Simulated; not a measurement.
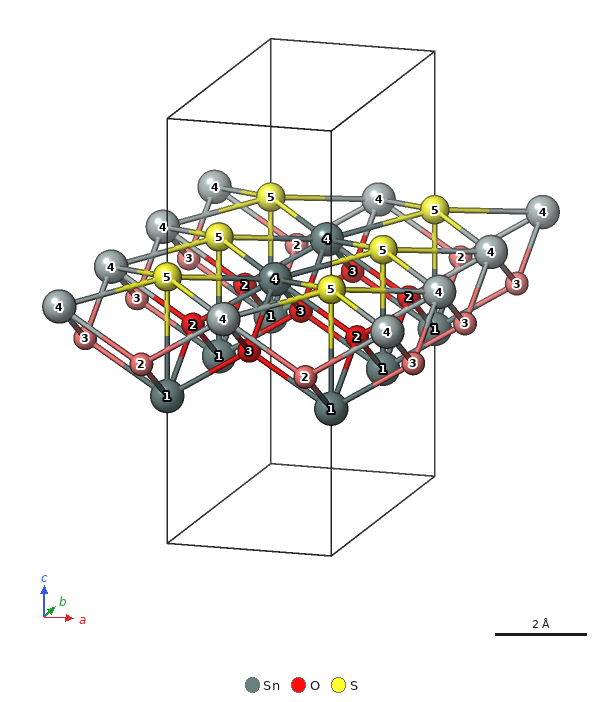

Figure 1. The starting structure (ball-and-stick view of the 1 × 2 repeat of the cell, with the vacuum cut short, seen slightly off an axis; neighbours outside the cell are drawn fainter; atoms are numbered from 1 in the order of the input). An atom can appear more than once, as a periodic image.

## Sn2SO2: geometry relaxation (part 1 of 4)

Sn2SO2 (slab, 5 atoms in the cell), computed with DFT PBE+D3(BJ), scalar-relativistic, plane waves, PAW, PAW set soft_1, spin-polarised.

The structure derives from an entry of the Crystallography Open Database. The input holds or restrains some coordinates. Forces given for the steps count only the free coordinates. Figures and captions count atoms from 1; the log counts them from 0 in places.

### Input file
```yaml
crystal:
  lattice:
    - [3.8201527214, 0.0002954452, 0.0]
    - [-0.0003145297, 3.8201527199, 0.0]
    - [0.0, 0.0, 17.86303765]
  atoms:
    - { symbol: Sn, position: [0.9999452876, 0.9999452876, 0.2239260801] }
    - { symbol: O, position: [0.9999461045, 0.4999461045, 0.2900692999] }
    - { symbol: O, position: [0.4999461045, 0.9999461045, 0.2900692999] }
    - { symbol: Sn, position: [0.4999452876, 0.4999452876, 0.3562125197] }
    - { symbol: S, position: [0.9999452876, 0.9999452876, 0.3767790332], spin: 2.0 }
basis:
  ecutwfc: 420
kpoints:
  mp_grid: { grid: [7, 7, 1] }
hamiltonian:
  xc: pbe
  pseudopotentials: { kind: paw, paw: { folder: soft_1 } }
  dispersion: d3bj
scf:
  occupations: { method: gaussian, width: 0.05 }
output:
  forces: true
  eigenvalues: true
  populations: true
magnetization:
  spin_polarized: true
relax:
  adjacent_minimum: "off"
  f_tol: 0.025
  max_steps: 16
  constraints: [{ sites: [0, 1, 2, 3] }, { sites: [4], fix: xy }]
efield:
  axis: 3
  dipole_correction: true
  ramp_width: 0.04
```

Launch command:
```bash
dft run input.yaml --threads 1 --pin off --max-ram 3072MiB --backend cpu --events-out ev --progress --plain --runs-dir out
```

### Output
```
Warning: the atoms were moved onto the symmetric positions of the space group found under crystal.symmetry.tolerance 1.0e-5 (fractional; no operation is sought that the atoms, as they stand in a round, miss by more than twice it, and no atom is moved by as much as it), and the run uses the moved positions. Before a round's move an operation carried an atom to 5.30e-6 Å from where it should land, the largest such distance. Atom 1 (counting from 0) moved farthest, by 2.65e-6 Å; the longest move in fractions of the cell, of whichever atom, is 0.06 of the tolerance, in 1 round. To run the atoms as typed, lower crystal.symmetry.tolerance until the operations that they miss are no longer found, or set crystal.symmetry.detect: false (a key that needs symmetry detection or time reversal refuses this as the deck is read). The positions used, in the order of the run's atom list: position: [0.99994561436, 0.99994561436, 0.2239260801]; position: [0.99994561436, 0.49994561436, 0.2900692999]; position: [0.49994561436, 0.99994561436, 0.2900692999]; position: [0.49994561436, 0.49994561436, 0.3562125197]; position: [0.99994561436, 0.99994561436, 0.3767790332]; The lattice was moved too: crystal.lattice misses the space group found at crystal.symmetry.tolerance 1.0e-5 in a digit that the deck types, which is why this is a warning: making the lattice exact moves one of its numbers by a whole unit of that number's last typed decimal, or more. The operation that it misses by the most changes a squared length by the fraction 9.99e-6. The run uses the lattice that is a stretch of the typed one, with no rotation, onto the one that keeps every operation to a double's rounding (on a very oblique basis the stretch itself rounds by more); the deck's lattice vector that moved farthest moved by 9.54e-6 Å. To run the lattice as typed, set crystal.symmetry.detect: false, as for the atoms. crystal.lattice made exact, in Å and degrees: [[3.8201527206619175, 0.0003049874500009515, 0.0], [-0.00030498745000095143, 3.8201527206619175, 0.0], [0.0, 0.0, 17.86303765]]. Pasted over the deck's crystal.lattice, beside positions in fractional coordinates, it runs the same cell (given as lengths and angles, that cell in the form's own orientation, a rigid turn of the misfit's size from the one run here, for which a checkpoint.post_process_only pass over this run's state can be refused: where this run relaxes nothing, give such a pass this deck's own crystal.lattice, as typed; behind a relaxation, as crystal.lattice, the state's own cell, identity.cell in its checkpoint.json), and a matrix so pasted ends this notice, except on a very skew basis of the lattice, where the rounding of the pasted numbers themselves can read as a misfit: the cell is then moved again, and that move is told again. The lattice as run is in this notice's lattice.as_run_ang field (Run.prep()["deck_notices"] in Python, the deck_notice line of an events file, deck_notices of dft run --dry-run=json, or deck_notices in record.json in the deck's checkpoint.write directory).
Engine: dft, x86_64-unknown-linux-gnu
Pseudopotentials: kind: paw
Pseudopotential: Sn, paw, valence charge 14, recommended cutoff 420 eV (normal), [file]
Pseudopotential: O, paw, valence charge 6, recommended cutoff 420 eV (normal), [file]
Pseudopotential: S, paw, valence charge 6, recommended cutoff 420 eV (normal), [file]
Functional definition: PBE
  parameter kappa = 0.804
  parameter beta = 0.06672455060314922
  exchange = pbe_x(kappa = kappa, mu = beta*pi^2/3)
  correlation = pbe_c(beta = beta)
Crystal: 5 atoms, lattice volume = 260.685 Å³
Basis set: ecut = 420 eV, 5099 PW (Γ), exchange–correlation on 54×54×240 points (8 copies of the dense FFT grid, shifted against one another)
Bands: 29, of which v1, the nominal top of the filled ones, is band 23 counted from 1 (22 counted from 0)
Symmetry: 8 space group operations
k-points: 10 of 49
Non-local potential: Sn, projectors of the file, l = 0: 2, l = 1: 2, l = 2: 2, l = 3: 1
Non-local potential: O, projectors of the file, l = 0: 2, l = 1: 2, l = 2: 1
Non-local potential: S, projectors of the file, l = 0: 2, l = 1: 2, l = 2: 1
PAW form: soft (Blöchl's): semilocal exchange-correlation on the pseudo side does not see the compensation charge
PAW one-centre angular grid: Sn, 590 points (default); XC on 64 Gauss nodes
PAW one-centre angular grid: O, 110 points (default); XC on 64 Gauss nodes
PAW one-centre angular grid: S, 110 points (default); XC on 64 Gauss nodes
Initial density: superposition of atomic densities (neutral atoms: chi_scale 0, normalization atom)
Starting moments: Σ|m| = 2 μB on 1 of 5 sites
Initial wavefunctions: pseudopotential atomic-orbital guess
Functional: x = pbe(κ = 0.804, μ = 0.2195149727645171), c = pbe(β = 0.06672455060314922)
```

Cost: the PBE+D3(BJ) relaxation behind this (5 atoms in its input) took 2.5 min of wall time on one thread of Intel Xeon 6975P-C (Granite Rapids), with a peak memory of 0.68 GiB. The host was shared, and the program was a development build.
